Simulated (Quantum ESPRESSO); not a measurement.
# The states of the two spins in Cr2CdS4, part 2 of 2

Where do the states of the two spins of Cr2CdS4 lie?

Quantum ESPRESSO 7.5; PBE with U = 3.5 eV on Cr d (ortho-atomic projectors); plane waves with GBRV 1.5 PBE potentials, no spin-orbit coupling.

So far, absolute magnetization (μB): step 2 (the magnetic state) 15.0.

**3. Post-processing**

Level of this step: PBE with U = 3.5 eV on Cr d (ortho-atomic projectors); plane waves with GBRV 1.5 PBE potentials, no spin-orbit coupling, projections on orthogonalised atomic orbitals (Quantum ESPRESSO).

The input, projwfc.in:

```
&PROJWFC
  prefix = 'pwscf'
  outdir = './tmp'
  filpdos = 'pdos'
  ngauss = 0
  degauss = 0.01
  DeltaE = 0.05
  Emin = -0.33
  Emax = 13.67
/
```

The run is started by

```
> OMP_NUM_THREADS=1 mpirun -n 4 projwfc.x -nk 4 -in projwfc.in > projwfc.out
```

The program printed:

```text
[banner, memory and clock lines left out]
Program PROJWFC v.7.5 starts

     [... lines left out ...]
     IMPORTANT: XC functional enforced from input :
     Exchange-correlation= PBE
                           (   1   4   3   4   0   0   0)
     Any further DFT definition will be discarded
     Please, verify this is what you really want

     G-vector sticks info

     Check: negative core charge=   -0.000003

     negative rho (up, down):  2.158E-02 4.144E-02

     Gaussian broadening (read from input): ngauss,degauss=   0    0.010000

     Calling projwave ....

  Problem Sizes
  natomwfc =           90
  nbnd     =           92
  nkstot   =           32
  npwx     =         7727
  nkb      =          252

     Atomic states used for projection
     (read from pseudopotential files):

     state #   1: atom   1 (Cr ), wfc  1 (l=0 m= 1)
     state #   2: atom   1 (Cr ), wfc  2 (l=1 m= 1)
     state #   3: atom   1 (Cr ), wfc  2 (l=1 m= 2)
     state #   4: atom   1 (Cr ), wfc  2 (l=1 m= 3)
     state #   5: atom   1 (Cr ), wfc  3 (l=0 m= 1)
     state #   6: atom   1 (Cr ), wfc  4 (l=2 m= 1)
     state #   7: atom   1 (Cr ), wfc  4 (l=2 m= 2)
     state #   8: atom   1 (Cr ), wfc  4 (l=2 m= 3)
     state #   9: atom   1 (Cr ), wfc  4 (l=2 m= 4)
     state #  10: atom   1 (Cr ), wfc  4 (l=2 m= 5)
     state #  11: atom   2 (Cr ), wfc  1 (l=0 m= 1)
     state #  12: atom   2 (Cr ), wfc  2 (l=1 m= 1)
     state #  13: atom   2 (Cr ), wfc  2 (l=1 m= 2)
     state #  14: atom   2 (Cr ), wfc  2 (l=1 m= 3)
     state #  15: atom   2 (Cr ), wfc  3 (l=0 m= 1)
     state #  16: atom   2 (Cr ), wfc  4 (l=2 m= 1)
     state #  17: atom   2 (Cr ), wfc  4 (l=2 m= 2)
     state #  18: atom   2 (Cr ), wfc  4 (l=2 m= 3)
     state #  19: atom   2 (Cr ), wfc  4 (l=2 m= 4)
     state #  20: atom   2 (Cr ), wfc  4 (l=2 m= 5)
     state #  21: atom   3 (Cr ), wfc  1 (l=0 m= 1)
     state #  22: atom   3 (Cr ), wfc  2 (l=1 m= 1)
     state #  23: atom   3 (Cr ), wfc  2 (l=1 m= 2)
     state #  24: atom   3 (Cr ), wfc  2 (l=1 m= 3)
     state #  25: atom   3 (Cr ), wfc  3 (l=0 m= 1)
     state #  26: atom   3 (Cr ), wfc  4 (l=2 m= 1)
     state #  27: atom   3 (Cr ), wfc  4 (l=2 m= 2)
     state #  28: atom   3 (Cr ), wfc  4 (l=2 m= 3)
     state #  29: atom   3 (Cr ), wfc  4 (l=2 m= 4)
     state #  30: atom   3 (Cr ), wfc  4 (l=2 m= 5)
     state #  31: atom   4 (Cr ), wfc  1 (l=0 m= 1)
     state #  32: atom   4 (Cr ), wfc  2 (l=1 m= 1)
     state #  33: atom   4 (Cr ), wfc  2 (l=1 m= 2)
     state #  34: atom   4 (Cr ), wfc  2 (l=1 m= 3)
     state #  35: atom   4 (Cr ), wfc  3 (l=0 m= 1)
     state #  36: atom   4 (Cr ), wfc  4 (l=2 m= 1)
     state #  37: atom   4 (Cr ), wfc  4 (l=2 m= 2)
     state #  38: atom   4 (Cr ), wfc  4 (l=2 m= 3)
     state #  39: atom   4 (Cr ), wfc  4 (l=2 m= 4)
     state #  40: atom   4 (Cr ), wfc  4 (l=2 m= 5)
     state #  41: atom   5 (Cd ), wfc  1 (l=2 m= 1)
     state #  42: atom   5 (Cd ), wfc  1 (l=2 m= 2)
     state #  43: atom   5 (Cd ), wfc  1 (l=2 m= 3)
     state #  44: atom   5 (Cd ), wfc  1 (l=2 m= 4)
     state #  45: atom   5 (Cd ), wfc  1 (l=2 m= 5)
     state #  46: atom   5 (Cd ), wfc  2 (l=0 m= 1)
     state #  47: atom   5 (Cd ), wfc  3 (l=1 m= 1)
     state #  48: atom   5 (Cd ), wfc  3 (l=1 m= 2)
     state #  49: atom   5 (Cd ), wfc  3 (l=1 m= 3)
     state #  50: atom   6 (Cd ), wfc  1 (l=2 m= 1)
     state #  51: atom   6 (Cd ), wfc  1 (l=2 m= 2)
     state #  52: atom   6 (Cd ), wfc  1 (l=2 m= 3)
     state #  53: atom   6 (Cd ), wfc  1 (l=2 m= 4)
     state #  54: atom   6 (Cd ), wfc  1 (l=2 m= 5)
     state #  55: atom   6 (Cd ), wfc  2 (l=0 m= 1)
     state #  56: atom   6 (Cd ), wfc  3 (l=1 m= 1)
     state #  57: atom   6 (Cd ), wfc  3 (l=1 m= 2)
     state #  58: atom   6 (Cd ), wfc  3 (l=1 m= 3)
     state #  59: atom   7 (S  ), wfc  1 (l=0 m= 1)
     state #  60: atom   7 (S  ), wfc  2 (l=1 m= 1)
     state #  61: atom   7 (S  ), wfc  2 (l=1 m= 2)
     state #  62: atom   7 (S  ), wfc  2 (l=1 m= 3)
     state #  63: atom   8 (S  ), wfc  1 (l=0 m= 1)
     state #  64: atom   8 (S  ), wfc  2 (l=1 m= 1)
     state #  65: atom   8 (S  ), wfc  2 (l=1 m= 2)
     state #  66: atom   8 (S  ), wfc  2 (l=1 m= 3)
     state #  67: atom   9 (S  ), wfc  1 (l=0 m= 1)
     state #  68: atom   9 (S  ), wfc  2 (l=1 m= 1)
     state #  69: atom   9 (S  ), wfc  2 (l=1 m= 2)
     state #  70: atom   9 (S  ), wfc  2 (l=1 m= 3)
     state #  71: atom  10 (S  ), wfc  1 (l=0 m= 1)
     state #  72: atom  10 (S  ), wfc  2 (l=1 m= 1)
     state #  73: atom  10 (S  ), wfc  2 (l=1 m= 2)
     state #  74: atom  10 (S  ), wfc  2 (l=1 m= 3)
     state #  75: atom  11 (S  ), wfc  1 (l=0 m= 1)
     state #  76: atom  11 (S  ), wfc  2 (l=1 m= 1)
     state #  77: atom  11 (S  ), wfc  2 (l=1 m= 2)
     state #  78: atom  11 (S  ), wfc  2 (l=1 m= 3)
     state #  79: atom  12 (S  ), wfc  1 (l=0 m= 1)
     state #  80: atom  12 (S  ), wfc  2 (l=1 m= 1)
     state #  81: atom  12 (S  ), wfc  2 (l=1 m= 2)
     state #  82: atom  12 (S  ), wfc  2 (l=1 m= 3)
     state #  83: atom  13 (S  ), wfc  1 (l=0 m= 1)
     state #  84: atom  13 (S  ), wfc  2 (l=1 m= 1)
     state #  85: atom  13 (S  ), wfc  2 (l=1 m= 2)
     state #  86: atom  13 (S  ), wfc  2 (l=1 m= 3)
     state #  87: atom  14 (S  ), wfc  1 (l=0 m= 1)
     state #  88: atom  14 (S  ), wfc  2 (l=1 m= 1)
     state #  89: atom  14 (S  ), wfc  2 (l=1 m= 2)
     state #  90: atom  14 (S  ), wfc  2 (l=1 m= 3)

 [... projections of the bands left out ...]

Lowdin Charges:

     Atom #   1: total charge =  12.8773, s =  2.5219, p =  5.9974, d =  4.3580,
                 spin up      =   8.1373, s =  1.2907,
                 spin up      =   8.1373, p =  2.9990, pz=  0.9997, px=  0.9997, py=  0.9997,
                 spin up      =   8.1373, d =  3.8476, dz2=  0.4570, dxz=  0.9778, dyz=  0.9778, dx2-y2=  0.4570, dxy=  0.9778,
                 spin down    =   4.7401, s =  1.2313,
                 spin down    =   4.7401, p =  2.9984, pz=  0.9995, px=  0.9995, py=  0.9995,
                 spin down    =   4.7401, d =  0.5104, dz2=  0.2028, dxz=  0.0349, dyz=  0.0349, dx2-y2=  0.2028, dxy=  0.0349,
                 polarization =   3.3972, s =  0.0594, p =  0.0006, d =  3.3372,
     Atom #   2: total charge =  12.8773, s =  2.5219, p =  5.9974, d =  4.3580,
                 spin up      =   8.1373, s =  1.2907,
                 spin up      =   8.1373, p =  2.9990, pz=  0.9997, px=  0.9997, py=  0.9997,
                 spin up      =   8.1373, d =  3.8476, dz2=  0.4570, dxz=  0.9778, dyz=  0.9778, dx2-y2=  0.4570, dxy=  0.9778,
                 spin down    =   4.7401, s =  1.2313,
                 spin down    =   4.7401, p =  2.9984, pz=  0.9995, px=  0.9995, py=  0.9995,
                 spin down    =   4.7401, d =  0.5104, dz2=  0.2028, dxz=  0.0349, dyz=  0.0349, dx2-y2=  0.2028, dxy=  0.0349,
                 polarization =   3.3972, s =  0.0594, p =  0.0006, d =  3.3372,
     Atom #   3: total charge =  12.8773, s =  2.5219, p =  5.9974, d =  4.3580,
                 spin up      =   8.1373, s =  1.2907,
                 spin up      =   8.1373, p =  2.9990, pz=  0.9997, px=  0.9997, py=  0.9997,
                 spin up      =   8.1373, d =  3.8476, dz2=  0.4570, dxz=  0.9778, dyz=  0.9778, dx2-y2=  0.4570, dxy=  0.9778,
                 spin down    =   4.7401, s =  1.2313,
                 spin down    =   4.7401, p =  2.9984, pz=  0.9995, px=  0.9995, py=  0.9995,
                 spin down    =   4.7401, d =  0.5104, dz2=  0.2028, dxz=  0.0349, dyz=  0.0349, dx2-y2=  0.2028, dxy=  0.0349,
                 polarization =   3.3972, s =  0.0594, p =  0.0006, d =  3.3372,
     Atom #   4: total charge =  12.8773, s =  2.5219, p =  5.9974, d =  4.3580,
                 spin up      =   8.1373, s =  1.2907,
                 spin up      =   8.1373, p =  2.9990, pz=  0.9997, px=  0.9997, py=  0.9997,
                 spin up      =   8.1373, d =  3.8476, dz2=  0.4570, dxz=  0.9778, dyz=  0.9778, dx2-y2=  0.4570, dxy=  0.9778,
                 spin down    =   4.7401, s =  1.2313,
                 spin down    =   4.7401, p =  2.9984, pz=  0.9995, px=  0.9995, py=  0.9995,
                 spin down    =   4.7401, d =  0.5104, dz2=  0.2028, dxz=  0.0349, dyz=  0.0349, dx2-y2=  0.2028, dxy=  0.0349,
                 polarization =   3.3972, s =  0.0594, p =  0.0006, d =  3.3372,
     Atom #   5: total charge =  11.9486, s =  0.7051, p =  1.3078, d =  9.9357,
                 spin up      =   5.9812, s =  0.3594,
                 spin up      =   5.9812, p =  0.6571, pz=  0.2190, px=  0.2190, py=  0.2190,
                 spin up      =   5.9812, d =  4.9648, dz2=  0.9960, dxz=  0.9909, dyz=  0.9909, dx2-y2=  0.9960, dxy=  0.9909,
                 spin down    =   5.9674, s =  0.3457,
                 spin down    =   5.9674, p =  0.6507, pz=  0.2169, px=  0.2169, py=  0.2169,
                 spin down    =   5.9674, d =  4.9710, dz2=  0.9970, dxz=  0.9923, dyz=  0.9923, dx2-y2=  0.9970, dxy=  0.9923,
                 polarization =   0.0138, s =  0.0136, p =  0.0064, d = -0.0062,
     Atom #   6: total charge =  11.9486, s =  0.7051, p =  1.3078, d =  9.9357,
                 spin up      =   5.9812, s =  0.3594,
                 spin up      =   5.9812, p =  0.6571, pz=  0.2190, px=  0.2190, py=  0.2190,
                 spin up      =   5.9812, d =  4.9648, dz2=  0.9960, dxz=  0.9909, dyz=  0.9909, dx2-y2=  0.9960, dxy=  0.9909,
                 spin down    =   5.9674, s =  0.3457,
                 spin down    =   5.9674, p =  0.6507, pz=  0.2169, px=  0.2169, py=  0.2169,
                 spin down    =   5.9674, d =  4.9710, dz2=  0.9970, dxz=  0.9923, dyz=  0.9923, dx2-y2=  0.9970, dxy=  0.9923,
                 polarization =   0.0138, s =  0.0136, p =  0.0064, d = -0.0062,
     Atom #   7: total charge =   6.4843, s =  1.7342, p =  4.7502, d =  0.0000,
                 spin up      =   3.1273, s =  0.8628,
                 spin up      =   3.1273, p =  2.2645, pz=  0.7548, px=  0.7548, py=  0.7548,
                 spin up      =   3.1273, d =  0.0000, dz2=  0.0000, dxz=  0.0000, dyz=  0.0000, dx2-y2=  0.0000, dxy=  0.0000,
                 spin down    =   3.3570, s =  0.8713,
                 spin down    =   3.3570, p =  2.4857, pz=  0.8286, px=  0.8286, py=  0.8286,
                 spin down    =   3.3570, d =  0.0000, dz2=  0.0000, dxz=  0.0000, dyz=  0.0000, dx2-y2=  0.0000, dxy=  0.0000,
                 polarization =  -0.2298, s = -0.0085, p = -0.2212, d =  0.0000,
     Atom #   8: total charge =   6.4843, s =  1.7342, p =  4.7502, d =  0.0000,
                 spin up      =   3.1273, s =  0.8628,
                 spin up      =   3.1273, p =  2.2645, pz=  0.7548, px=  0.7548, py=  0.7548,
                 spin up      =   3.1273, d =  0.0000, dz2=  0.0000, dxz=  0.0000, dyz=  0.0000, dx2-y2=  0.0000, dxy=  0.0000,
                 spin down    =   3.3570, s =  0.8713,
                 spin down    =   3.3570, p =  2.4857, pz=  0.8286, px=  0.8286, py=  0.8286,
                 spin down    =   3.3570, d =  0.0000, dz2=  0.0000, dxz=  0.0000, dyz=  0.0000, dx2-y2=  0.0000, dxy=  0.0000,
                 polarization =  -0.2298, s = -0.0085, p =
```

Wall time 8.3 s (4 MPI ranks of Arm Neoverse N1, shared host); peak memory 0.65 GiB; 35 s of CPU time.

The density of states has structure finer than the step of the table below, so its rows give means over 1 eV, whole bins alone (the curve runs from -9.00 to 5.05 eV). Peaks (eV: height): up -8.4: 32.8, -4.7: 10.3, -2.8: 13.3, 1.6: 7.37; down -8.4: 33.5, -2.6: 8.56, 3.2: 14.2; Cr1 d up -4.7: 1.09, -3.7: 1.61, -2.8: 2.24, 1.5: 0.925; Cr1 d down -2.6: 0.357, 3.2: 2.83, 3.9: 2.76; Cd5 p up -2.1: 0.152, 1.0: 0.145, 3.9: 0.192, 4.4: 0.298.

Gaussian broadening of 0.136 eV on the SCF mesh. Table of density of states by energy, zero at the Fermi level; means over each step; 7 of 8 lines; values in states/eV/cell:

```
energy (eV)      up    down  Cr1 d up  Cr1 d down  Cd5 p up  Cd5 p down  S7 p up
         -8    7.18    7.37   0.00881     0.00427   0.00699     0.00724   0.0373
         -7   0.239  0.0249    0.0126      2.2e-4   0.00319      1.3e-4   0.0166
         -6    2.58    1.02     0.142     0.00776    0.0417      0.0134    0.185
         -5    5.90    3.41     0.545      0.0283    0.0742      0.0897    0.376
         -4    7.64    4.85     0.967      0.0632    0.0414      0.0864    0.398
         -3    9.90    6.99      1.46       0.214    0.0878       0.110    0.414
         -2    6.92    6.19     0.566       0.146     0.125      0.0784    0.507
         -1    2.79    1.52    0.0985      0.0143    0.0391      0.0275    0.274
          0  0.0439  2.6e-4   0.00372           0    8.3e-4      3.0e-6  0.00284
          1    4.72  0.0865     0.645     0.00937    0.0946      7.4e-4    0.182
          2    3.26    2.37     0.386       0.400    0.0147      0.0452    0.193
          3   0.300    10.4   0.00276        2.00    0.0115       0.190  0.00847
          4    2.04    7.96    0.0136        1.48     0.170       0.118   0.0602
```

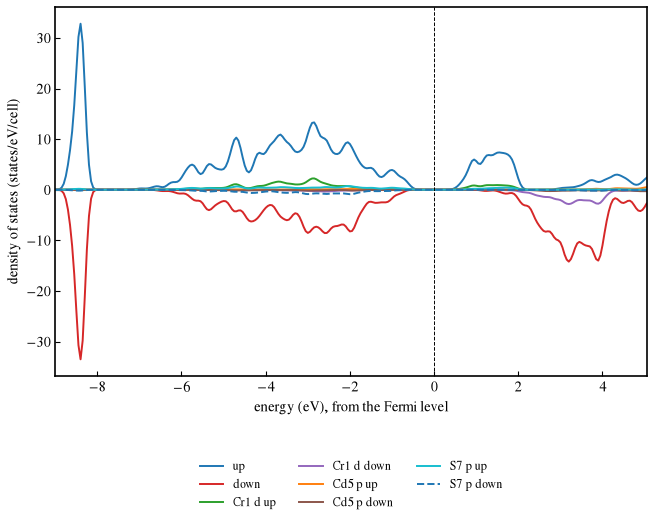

Density of states against energy. Down spins are drawn negative.

**4. Results**

```yaml
state: ferromagnetic
largest_moment_in_a_sphere: 2.96 μB
```

**Reading.** The most distinct maxima of the density of states (up) lie at -8.40, -4.70, -2.85 and 1.55 eV, the highest at -8.40 eV. These are Kohn–Sham states without spin–orbit coupling, on the mesh of the self-consistent run. Energies are free energies at an electronic temperature of 1160 K, which lowers moments and differences where the moments are itinerant.

[Logs and program files are shortened in this print: banners, set-up blocks, solver, clock and traceback lines can be left out without a mark of their own.]

[Logs are printed without paths, hosts, clocks, repeated set-up lines and the standing remarks that a program may print on its own settings, such as how far it seeks lower states.]

[Hosts, paths, dates, database ids (printed as entryN), source tags and the programs' standing remarks are cut or masked in the printed files.]

[Where a cell is said to come from a database of computed structures, the database is the Materials Project.]
